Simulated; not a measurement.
**Single-point calculation of Ti2FeS4 (part 1 of 2)**

- system: Ti2FeS4 (C2/m, 14 atoms in the cell)
- method: DFT PBE+U, scalar-relativistic, plane waves, PAW, Ueff = 4 eV on Fe d, spin-polarised

The structure derives from a Materials Project entry. Figures and captions count atoms from 1; the log counts them from 0 in places.

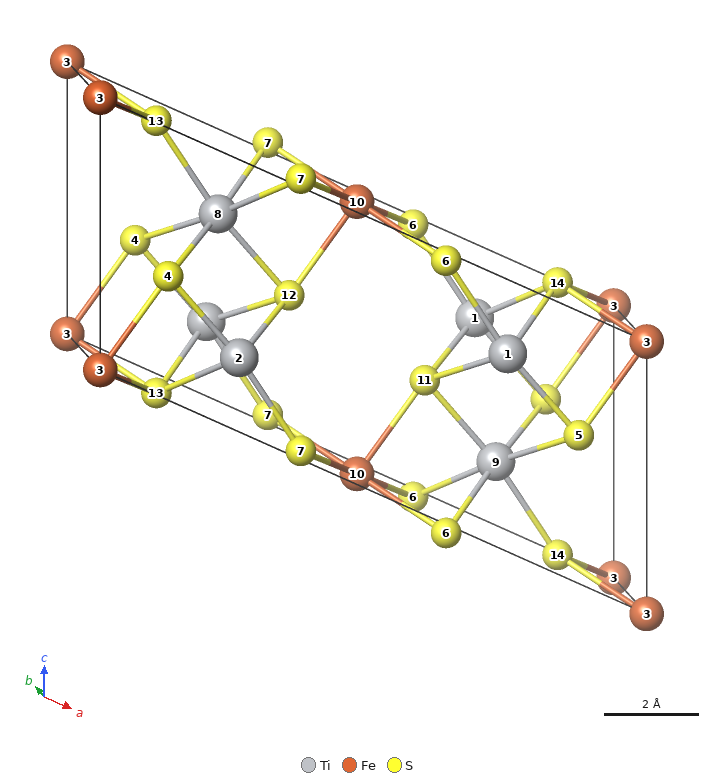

Fig. 1: The structure (ball-and-stick view of the cell of the calculation, set on other vectors, seen slightly off an axis; atoms are numbered from 1 in the order of the input).

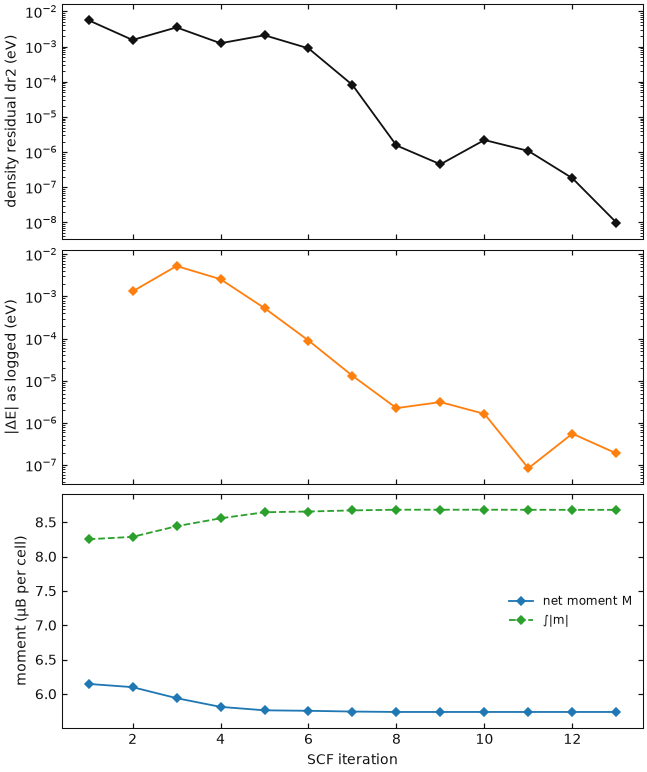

Fig. 2: Convergence of the self-consistent field: density residual dr2, size of the energy change and magnetic moment against the SCF iteration. The residual falls unevenly and jumps up by a factor of two or more 2 times on the way down. The net moment goes from 6.1 to 5.7 μB per cell.

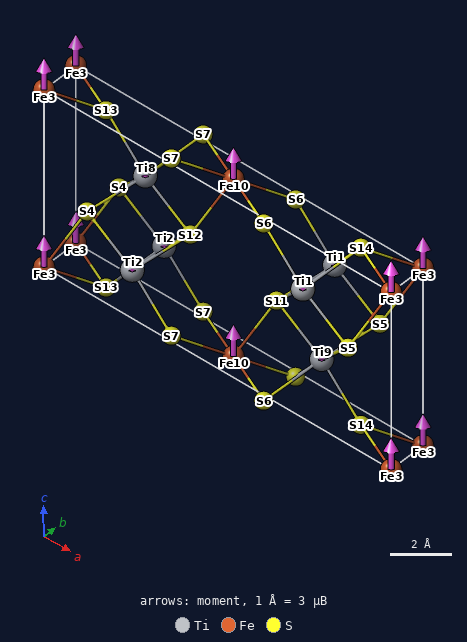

Fig. 3: Magnetic moments of the sites as pink arrows (ball-and-stick view of the cell of the calculation, set on other vectors, seen slightly off an axis; atoms are numbered from 1 in the order of the input); small moments hardly show. The run is collinear, so the axis drawn is arbitrary. Site moments: Fe3, Fe10 (3.30 μB); all 4 Ti atoms (−0.25 μB). They are counted near the atoms and needn't add up to the moment of the cell.

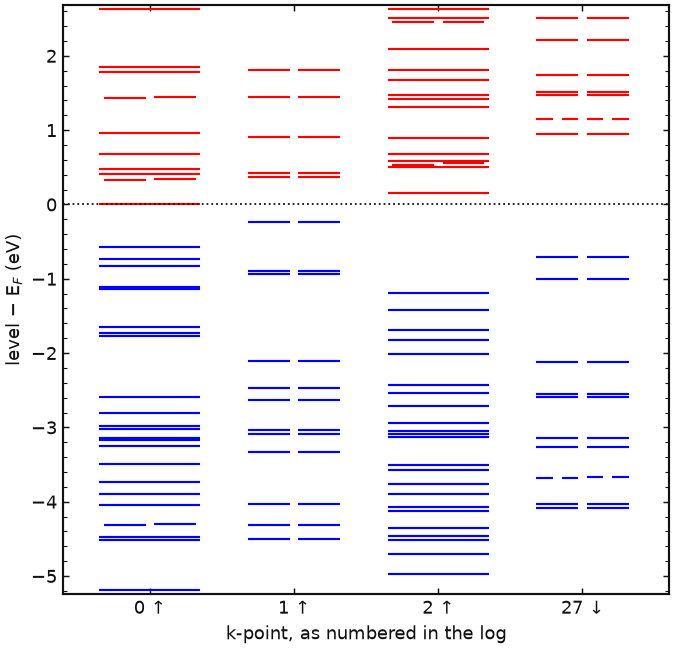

Fig. 4: Kohn–Sham levels near the Fermi level (dotted) at the few k-points that the log prints; levels within 0.02 eV of each other stand side by side. The system is metallic on the full mesh.

The input and output of the run follow.

Input file
```yaml
crystal:
  lattice:
    - [-2.7408931069, 8.326e-06, 5.3260222282]
    - [5.2746e-06, 3.4417144684, 7.7769e-06]
    - [-10.6497042237, -2.81595e-05, -5.4282301851]
  atoms:
    - { symbol: Ti, position: [-0.0185943137, -1.1514e-06, -0.2542319443], spin: 1.0 }
    - { symbol: Ti, position: [0.0185943137, 1.1514e-06, -0.7457680557], spin: 1.0 }
    - { symbol: Fe, position: [0.0, 0.0, 0.0], spin: 4.0 }
    - { symbol: S, position: [-0.668891688, 2.342e-07, -0.8758507003] }
    - { symbol: S, position: [0.668891688, -2.342e-07, -0.1241492997] }
    - { symbol: S, position: [0.3354518772, -6.5991e-06, -0.3671145538] }
    - { symbol: S, position: [-0.3354518772, 6.5991e-06, -0.6328854462] }
    - { symbol: Ti, position: [0.4814056863, 0.4999988486, 0.2457680557], spin: 1.0 }
    - { symbol: Ti, position: [0.5185943137, 0.5000011514, -0.2457680557], spin: 1.0 }
    - { symbol: Fe, position: [0.5, 0.5, 0.5], spin: 4.0 }
    - { symbol: S, position: [-0.168891688, 0.5000002342, -0.3758507003] }
    - { symbol: S, position: [1.168891688, 0.4999997658, 0.3758507003] }
    - { symbol: S, position: [0.8354518772, 0.4999934009, 0.1328854462] }
    - { symbol: S, position: [0.1645481228, 0.5000065991, -0.1328854462] }
basis:
  ecutwfc: 420
  ecutrho_ratio: 4
kpoints:
  mp_grid: { grid: [4, 6, 2] }
hamiltonian:
  xc: pbe
  hubbard: { sites: [{ species: Fe, l: d, u_eff: 4.0 }] }
scf:
  occupations: { method: gaussian, width: 0.05 }
  lower_state_search: "off"
output:
  forces: true
  stress: true
  eigenvalues: true
  populations: true
  hubbard: { sites: [{ species: Fe, l: d }] }
magnetization:
  spin_polarized: true
checkpoint:
  read: start.run
  write: ck
  compress: false
  write_wavefunctions: false
  write_every: 100000
```

Launch command:
```bash
dft run input.yaml --threads 8 --pin off --max-ram 22528MiB --backend cpu --events-out ev --progress --plain --runs-dir out
```

What the program printed
```
Warning: 4 symmetry operations that the atoms keep within the bar at which the run's group was sought (crystal.symmetry.tolerance 1.0e-5, or twice it) were not taken beside the 4 unitary ones that the detection took (of a slab, those that keep its plane). If the more symmetric cell is meant, write the vectors of crystal.lattice to more decimals, or, with the positions in fractional coordinates, give it by lengths and angles (which lays the cell in the standard orientation, to which the deck's other Cartesian keys then refer), with the lengths that are meant to be equal typed equal, the angles likewise, and each angle that the symmetry fixes typed at its exact value (of a frozen-density pass: in the run whose state it reads). The detection then takes those 4 too, where the atoms keep them as a group. The lattice (crystal.lattice as typed, or as saved on a frozen-density pass laid at its state's geometry) misses each of them by more than the tolerance, the farthest off changing a squared length by the fraction 1.1e-5. The run does not impose them: its cell is that one, or, where this deck is also told that its lattice was moved onto its group, that cell laid onto the operations that were taken. If the cell is strained on purpose, what lies past the tolerance is rightly left out.
Ti: projections on atomic orbitals take those of the free atom [Ne] 3s2 3p6 3d2 4s2, of charge +0.00 (hamiltonian.pseudopotentials.projection_atoms); the dataset's partial waves leave at most 4.1e-7 of an orbital's norm unspanned inside its sphere
Fe: projections on atomic orbitals take those of the free atom [Ne] 3s2 3p6 3d6 4s2, of charge +0.00 (hamiltonian.pseudopotentials.projection_atoms); the dataset's partial waves leave at most 1.1e-6 of an orbital's norm unspanned inside its sphere
S: projections on atomic orbitals take those of the free atom [Ne] 3s2 3p4, of charge +0.00 (hamiltonian.pseudopotentials.projection_atoms); the dataset's partial waves leave at most 1.6e-7 of an orbital's norm unspanned inside its sphere
Engine: dft, aarch64-unknown-linux-gnu
Pseudopotentials: kind: paw
Pseudopotential: Ti, paw, valence charge 12, recommended cutoff 420 eV (normal), Ti.paw
Pseudopotential: Fe, paw, valence charge 16, recommended cutoff 420 eV (normal), Fe.paw
Pseudopotential: S, paw, valence charge 6, recommended cutoff 420 eV (normal), S.paw
Functional definition: PBE
  parameter kappa = 0.804
  parameter beta = 0.06672455060314922
  exchange = pbe_x(kappa = kappa, mu = beta*pi^2/3)
  correlation = pbe_c(beta = beta)
Crystal: 14 atoms, lattice volume = 246.422 Å³
Basis set: ecut = 420 eV, 4789 PW (Γ), exchange–correlation on 90×48×160 points (8 copies of the dense FFT grid, shifted against one another)
Bands: 84, of which v1, the nominal top of the filled ones, is band 64 counted from 1 (63 counted from 0)
Symmetry: 4 space group operations
k-points: 28 of 48
Non-local potential: Ti, projectors of the file, l = 0: 3, l = 1: 2, l = 2: 3, l = 3: 1
Non-local potential: Fe, projectors of the file, l = 0: 3, l = 1: 2, l = 2: 3, l = 3: 1
Non-local potential: S, projectors of the file, l = 0: 2, l = 1: 2, l = 2: 2
PAW form: soft (Blöchl's): semilocal exchange-correlation on the pseudo side does not see the compensation charge
PAW one-centre angular grid: Ti, 590 points (default); XC on 64 Gauss nodes
PAW one-centre angular grid: Fe, 590 points (default); XC on 64 Gauss nodes
PAW one-centre angular grid: S, 110 points (default); XC on 64 Gauss nodes
Initial density: read from a saved state, or passed on in memory by an earlier SCF of this step, an earlier step, the calling program or the single point that the run made first
Stability of the state it starts from, as read at its close in the collinear treatment: could not be told (a value of 1 − χ₀K of 0.0090, by a stability probe under the symmetry group of the SCF that read it); its run was given moments
Starting moments: Σ|m| = 12 μB on 6 of 14 sites; this step starts from the density that it was given
Initial wavefunctions: pseudopotential atomic-orbital guess
Functional: x = pbe(κ = 0.804, μ = 0.2195149727645171), c = pbe(β = 0.06672455060314922)
iter 1 solved again at ethr=4.32e-6 eV; its pass at ethr=3.10e-3 eV (dr2=5.53e-3 eV) is discarded
```

The PBE+U single point behind this (14 atoms in its input) took 14 s on 8 threads of Arm Neoverse V2, with a peak memory of 1.9 GiB. The host was shared, and the program was a development build.
